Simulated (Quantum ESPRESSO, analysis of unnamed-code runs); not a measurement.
# Vibrations at H_i in LiCl (Fm-3m) from displaced atoms (Quantum ESPRESSO)

Aim: the highest vibrational modes at H_i in LiCl (Fm-3m), charge +1, from forces under small displacements. Model: a cell of 32 host atoms with 1 H put in.

Program: Quantum ESPRESSO 7.5. Level of theory: Quantum ESPRESSO plane-wave DFT, PBE, GBRV 1.5 PBE potentials; relaxation and finite-displacement force constants of a defect supercell. Results are calculated unless marked as measured.

## 1. The structure

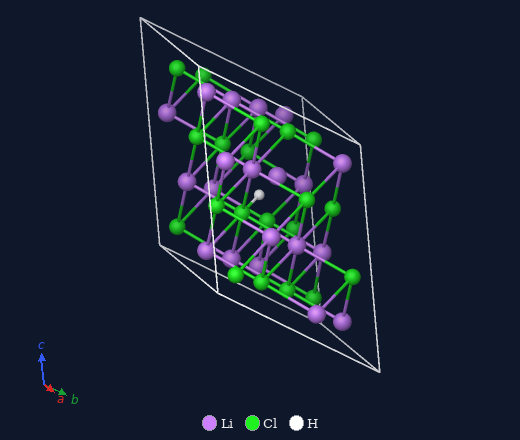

The cell as given, slightly off an axis (lithium purple, chlorine green, hydrogen white). Some periodic images of atoms are drawn too.

The cell holds 33 atoms: 16 Li, 16 Cl and 1 H. Cell: a = 8.917 Å, b = 8.917 Å, c = 8.917 Å, α = 109.5°, β = 109.5°, γ = 109.5°. It derives from LiCl. Nearest the centre at fractional (0.500, 0.625, 0.625): H33 at 0.03 Å, Li12 at 1.28 Å, Cl27 at 1.29 Å, Cl24 at 2.86 Å, Cl29 at 2.88 Å, Li6 at 2.88 Å, Cl32 at 2.88 Å, Li15 at 2.89 Å. The cell carries charge +1.

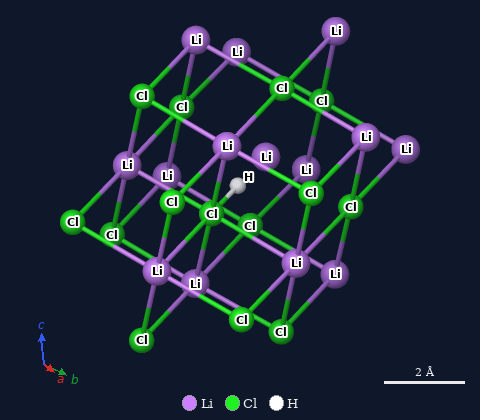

The atoms within 5 Å of the centre.

The host's cell was relaxed beforehand at this level; the supercell's shortest repeat is 8.9 Å, and it is sampled at the zone centre.

## 2. Relaxation

Harmonic modes want a structure without forces; the start is slightly displaced and has no symmetry.

File pw.in:

```
&CONTROL
  calculation = 'relax'
  prefix = 'pwscf'
  outdir = './tmp'
  pseudo_dir = './pseudo'
  tprnfor = .true.
  disk_io = 'low'
  nstep = 90
  forc_conv_thr = 0.00047
  etot_conv_thr = 0.0001
/
&SYSTEM
  ibrav = 0
  nat = 33
  ntyp = 3
  ecutwfc = 45
  ecutrho = 360
  nbnd = 88
  occupations = 'smearing'
  smearing = 'fd'
  degauss = 0.00073499
  tot_charge = 1
  nosym = .true.
/
&ELECTRONS
  conv_thr = 3d-08
  electron_maxstep = 100
  mixing_beta = 0.5
/
&IONS
  ion_dynamics = 'bfgs'
/
ATOMIC_SPECIES
Li     6.9400 li_pbe_v1.4.uspp.F.UPF
Cl    35.4500 cl_pbe_v1.4.uspp.F.UPF
H      1.0080 h_pbe_v1.4.uspp.F.UPF
CELL_PARAMETERS angstrom
  -5.1480326619    5.1480326619    5.1480326619
   5.1480326619   -5.1480326619    5.1480326619
   5.1480326619    5.1480326619   -5.1480326619
ATOMIC_POSITIONS crystal
Li     0.0000358501   -0.0003975903    0.0004370247
Li    -0.0021070923    0.2472578286    0.7480401310
Li     0.0012354361    0.4993705417    0.5020401369
Li     0.0012335718    0.7496159874    0.2498096853
Li     0.2486018156    0.0001109585    0.7487980062
Li     0.2473749725    0.2503462790    0.4990546223
Li     0.2454381514    0.4945470075    0.2453514857
Li     0.2485486949    0.7500526996   -0.0021889978
Li     0.4960610817   -0.0034382192    0.4999560320
Li     0.5000944167    0.2493802721    0.2491445365
Li     0.4978784046    0.4963452230   -0.0029252277
Li     0.5003691176    0.7476451608    0.7503672200
Li     0.7504382103   -0.0008976081    0.2512410588
Li     0.7502538532    0.2499301867   -0.0000018033
Li     0.7520905515    0.5001948816    0.7483261825
Li     0.7514258894    0.7479198986    0.4989980221
Cl     0.0040248525    0.0001759740    0.5019798041
Cl     0.0009487204    0.2490929555    0.2483613556
Cl     0.0008980027    0.4996280626    0.0007198791
Cl     0.0011113862    0.7499877409    0.7530678275
Cl     0.2495104356    0.0004813592    0.2496209684
Cl     0.2488702030    0.2479845837   -0.0025735503
Cl     0.2497402321    0.4993811754    0.7529778160
Cl     0.2480397613    0.7459396205    0.4997847640
Cl     0.5016895698    0.0011565269   -0.0008165111
Cl     0.4989863274    0.2504674038    0.7505276634
Cl     0.5015960045    0.4990119230    0.5018550786
Cl     0.5003377290    0.7493816315    0.2500712535
Cl     0.7483601669   -0.0003042022    0.7480895352
Cl     0.7526503566    0.2503052243    0.5010526544
Cl     0.7504785976    0.4994696812    0.2509385684
Cl     0.7508420442    0.7523827190    0.0015249420
H      0.4980455776    0.6206588507    0.6236234068
K_POINTS gamma
```

On the command line:

```bash
> OMP_NUM_THREADS=1 mpirun -n 4 pw.x -in pw.in > pw.out
```

Log:

```text
[shortened: banners, details of potentials and solvers, and blank lines are left out]
     gamma-point specific algorithms are used
     bravais-lattice index     =            0
     lattice parameter (alat)  =      16.8500  a.u.
     unit-cell volume          =    3682.8198 (a.u.)^3
     number of atoms/cell      =           33
     number of atomic types    =            3
     number of electrons       =       160.00
     number of Kohn-Sham states=           88
     kinetic-energy cutoff     =      45.0000  Ry
     charge density cutoff     =     360.0000  Ry
     scf convergence threshold =      3.0E-08
     mixing beta               =       0.5000
     number of iterations used =            8  plain     mixing
     energy convergence thresh.=      1.0E-04
     force convergence thresh. =      4.7E-04
     Exchange-correlation=  SLA  PW   PBX  PBC
                           (   1   4   3   4   0   0   0)
     nstep                     =           90
     crystal axes: (cart. coord. in units of alat)
               a(1) = (  -0.577350   0.577350   0.577350 )
               a(2) = (   0.577350  -0.577350   0.577350 )
               a(3) = (   0.577350   0.577350  -0.577350 )
     PseudoPot. # 1 for Li read from file:
     li_pbe_v1.4.uspp.F.UPF
     Pseudo is Ultrasoft, Zval =  3.0
     PseudoPot. # 2 for Cl read from file:
     cl_pbe_v1.4.uspp.F.UPF
     Pseudo is Ultrasoft + core correction, Zval =  7.0
[...]
PseudoPot. # 3 for H  read from file:
     h_pbe_v1.4.uspp.F.UPF
     Pseudo is Ultrasoft, Zval =  1.0
     atomic species   valence    mass     pseudopotential
     Li                3.00     6.94000     Li( 1.00)
     Cl                7.00    35.45000     Cl( 1.00)
     H                 1.00     1.00800     H ( 1.00)
     No symmetry found
     site n.     atom                  positions (alat units)
         1        Li     tau(   1) = (   0.0000021   0.0005026  -0.0004612  )
         2        Li     tau(   2) = (   0.5758521   0.2879103  -0.2903433  )
         3        Li     tau(   3) = (   0.5774514   0.0022546  -0.0008280  )
         4        Li     tau(   4) = (   0.5763065  -0.2878511   0.2892755  )
[...]
number of k points=     1  Fermi-Dirac smearing, width (Ry)=  0.0007
                       cart. coord. in units 2pi/alat
        k(    1) = (   0.0000000   0.0000000   0.0000000), wk =   2.0000000
     Dense  grid:   212414 G-vectors     FFT dimensions: ( 108, 108, 108)
     Smooth grid:    75099 G-vectors     FFT dimensions: (  72,  72,  72)
     starting charge     153.7880, renormalised to     160.0000
     Self-consistent Calculation
     iteration #  1     ecut=    45.00 Ry     beta= 0.50
     total energy              =    -769.64220266 Ry
     estimated scf accuracy    <       0.42628514 Ry
     iteration #  2     ecut=    45.00 Ry     beta= 0.50
     total energy              =    -769.68020944 Ry
     estimated scf accuracy    <       0.06236738 Ry
     iteration #  3     ecut=    45.00 Ry     beta= 0.50
     total energy              =    -769.68310245 Ry
     estimated scf accuracy    <       0.00896156 Ry
[...]
c_bands:  1 eigenvalues not converged
[...]
c_bands:  1 eigenvalues not converged
[...]
estimated scf accuracy    <       0.00002049 Ry
     iteration #  7     ecut=    45.00 Ry     beta= 0.50
     total energy              =    -769.68585828 Ry
     estimated scf accuracy    <       0.00000189 Ry
     iteration #  8     ecut=    45.00 Ry     beta= 0.50
     total energy              =    -769.68585924 Ry
     estimated scf accuracy    <       0.00000008 Ry
     iteration #  9     ecut=    45.00 Ry     beta= 0.50
     End of self-consistent calculation
          k = 0.0000 0.0000 0.0000 (  9375 PWs)   bands (ev):
   -43.2675 -42.3120 -42.0934 -42.0863 -42.0760 -42.0414 -41.6409 -41.6395
   -41.6384 -41.6070 -41.6064 -41.6044 -41.5836 -41.5673 -41.5588 -41.5536
   -15.8034 -11.5358 -11.1465 -11.1378 -11.0930 -11.0833 -11.0396 -11.0328
   -11.0320 -11.0012 -10.9509 -10.8470 -10.8397 -10.8234 -10.7815 -10.6817
[...]
the Fermi energy is     3.1223 ev
!    total energy              =    -769.68585938 Ry
     estimated scf accuracy    <       0.00000003 Ry
     smearing contrib. (-TS)   =       0.00000000 Ry
     internal energy E=F+TS    =    -769.68585938 Ry
     The total energy is F=E-TS. E is the sum of the following terms:
     one-electron contribution =    -173.59275315 Ry
     hartree contribution      =     123.90051407 Ry
     xc contribution           =    -207.03912356 Ry
     ewald contribution        =    -512.95449674 Ry
     convergence has been achieved in   9 iterations
     Forces acting on atoms (cartesian axes, Ry/au):
     atom    1 type  1   force =     0.00006679    0.00042614    0.00087772
     atom    2 type  1   force =     0.00033804    0.00051804   -0.00015634
     atom    3 type  1   force =    -0.00016697   -0.00157104   -0.00098008
     atom    4 type  1   force =    -0.00022646   -0.00029460   -0.00035044
[...]
Total force =     0.226783     Total SCF correction =     0.000494
     BFGS Geometry Optimization
     Energy error            =      5.1E-02 Ry
     Gradient error          =      1.8E-01 Ry/Bohr
     number of scf cycles    =   1
     number of bfgs steps    =   0
     energy             new  =    -769.6858593758 Ry
     new trust radius        =       0.1777191482 bohr
     new conv_thr            =       0.0000000300 Ry
ATOMIC_POSITIONS (crystal)
Li               0.0001028637       -0.0003490459        0.0004623596
Li              -0.0020885019        0.2472671675        0.7480841304
Li               0.0011043188        0.4993115882        0.5019508104
Li               0.0012004194        0.7495863368        0.2497829048
[...]
Self-consistent Calculation
[...]
k = 0.0000 0.0000 0.0000 (  9375 PWs)   bands (ev):
[...]
the Fermi energy is     3.3332 ev
!    total energy              =    -769.85010392 Ry
[...]
convergence has been achieved in   7 iterations
     Forces acting on atoms (cartesian axes, Ry/au):
[...]
Total force =     0.001918     Total SCF correction =     0.000018
[...]
number of scf cycles    =  86
     number of bfgs steps    =  85
     energy             old  =    -769.8500922147 Ry
     energy             new  =    -769.8501039246 Ry
     CASE: energy            _new < energy            _old
     new trust radius        =       0.0038501233 bohr
[...]
ATOMIC_POSITIONS (crystal)
[...]
Self-consistent Calculation
     iteration #  1     ecut=    45.00 Ry     beta= 0.50
     total energy              =    -769.85010952 Ry
     estimated scf accuracy    <       0.00000287 Ry
     iteration #  2     ecut=    45.00 Ry     beta= 0.50
     total energy              =    -769.85011027 Ry
     estimated scf accuracy    <       0.00000024 Ry
     iteration #  3     ecut=    45.00 Ry     beta= 0.50
     total energy              =    -769.85011036 Ry
     estimated scf accuracy    <       0.00000004 Ry
     iteration #  4     ecut=    45.00 Ry     beta= 0.50
     total energy              =    -769.85011037 Ry
     estimated scf accuracy    <          6.8E-09 Ry
     iteration #  5     ecut=    45.00 Ry     beta= 0.50
     total energy              =    -769.85011037 Ry
     estimated scf accuracy    <          1.2E-09 Ry
     iteration #  6     ecut=    45.00 Ry     beta= 0.50
     End of self-consistent calculation
          k = 0.0000 0.0000 0.0000 (  9375 PWs)   bands (ev):
   -41.9099 -41.9094 -41.8926 -41.8847 -41.8737 -41.8688 -41.8277 -41.8215
   -41.7418 -41.7385 -41.7305 -41.7277 -41.6993 -41.6969 -41.6964 -41.6945
   -12.8060 -11.8861 -11.6321 -11.3309 -11.3010 -11.2746 -11.2506 -11.1070
   -11.0273 -11.0214 -11.0142 -11.0112 -11.0008 -10.9924 -10.9141 -10.7763
[...]
the Fermi energy is     3.3341 ev
!    total energy              =    -769.85011037 Ry
     estimated scf accuracy    <          7.3E-11 Ry
     smearing contrib. (-TS)   =       0.00000000 Ry
     internal energy E=F+TS    =    -769.85011037 Ry
     The total energy is F=E-TS. E is the sum of the following terms:
     one-electron contribution =    -175.37431204 Ry
     hartree contribution      =     125.00686950 Ry
     xc contribution           =    -207.08371497 Ry
     ewald contribution        =    -512.39895287 Ry
     convergence has been achieved in   6 iterations
     Forces acting on atoms (cartesian axes, Ry/au):
     atom    1 type  1   force =    -0.00009694   -0.00014022   -0.00015625
     atom    2 type  1   force =    -0.00029339    0.00009821    0.00008795
     atom    3 type  1   force =     0.00005359    0.00002884   -0.00005175
     atom    4 type  1   force =    -0.00005493    0.00002504   -0.00011453
[...]
Total force =     0.001824     Total SCF correction =     0.000017
     Energy error            =      6.4E-06 Ry
     Gradient error          =      4.5E-04 Ry/Bohr
     bfgs converged in  87 scf cycles and  86 bfgs steps
     (criteria: energy <  1.0E-04 Ry, force <  4.7E-04 Ry/Bohr)
     End of BFGS Geometry Optimization
     Final energy             =    -769.8501103714 Ry
Begin final coordinates
ATOMIC_POSITIONS (crystal)
Li               0.0059740019        0.0050784733        0.0007192582
Li              -0.0116366283        0.2380557785        0.7492912057
Li              -0.0061959874        0.5026700277        0.4877349088
Li               0.0009846651        0.7481508924        0.2478469084
[...]
End final coordinates
   JOB DONE.
```

It took 14 min on 4 MPI ranks of Arm Neoverse V2, shared host; peak memory 1.2 GiB; 56 min of CPU time.

(Part 1 of 2 ends here.)

[Logs are printed without paths, hosts, clocks, repeated set-up lines and the standing remarks that a program may print on its own settings, such as how far it seeks lower states.]

[Hosts, paths, dates, database ids (printed as entryN), source tags and the programs' standing remarks are cut or masked in the printed files.]
